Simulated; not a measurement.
# Relaxation around Bi on the Sr site in SrO

Bi on the Sr site in SrO, a crystal with space group Fm3̄m: charge state +1, in a supercell of 54 atoms. The atoms were relaxed with r²SCAN.

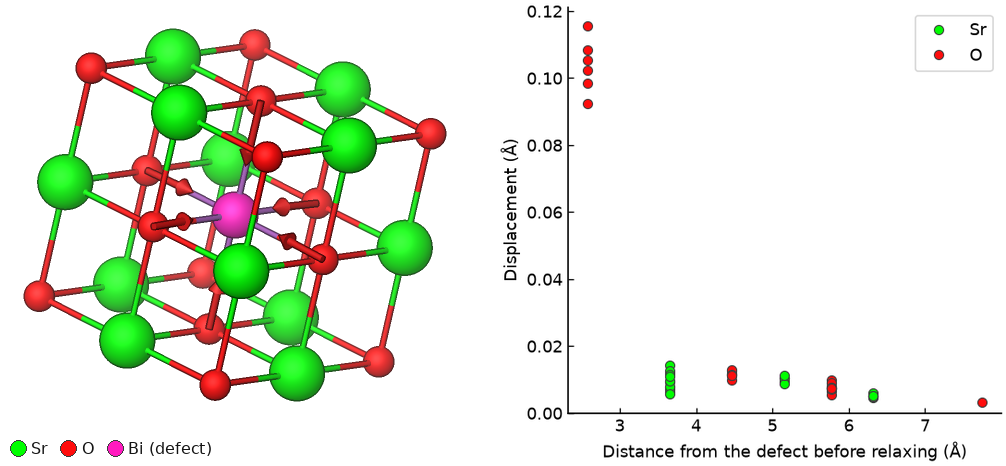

Left: the surroundings of the defect before relaxing, with arrows 13 times as long as the displacements. Right: how far each other atom moves.

The nearest neighbours of the Bi atom are six O. Their distance from it shrinks from 2.58 to 2.48 Å on average. The largest displacement of another atom is 0.12 Å; beyond 5.5 Å, half the shortest distance between a defect and its periodic image, no atom moves by more than 0.02 Å.

The run (relaxation of atoms, r2SCAN, Sr26BiO27, 54 atoms, charge +1, k-mesh 1×1×1, cutoff 500 eV) took 2.6 min on 4 threads of Intel Xeon Platinum 8259CL at 2.50GHz (Skylake/Cascade Lake), shared host.
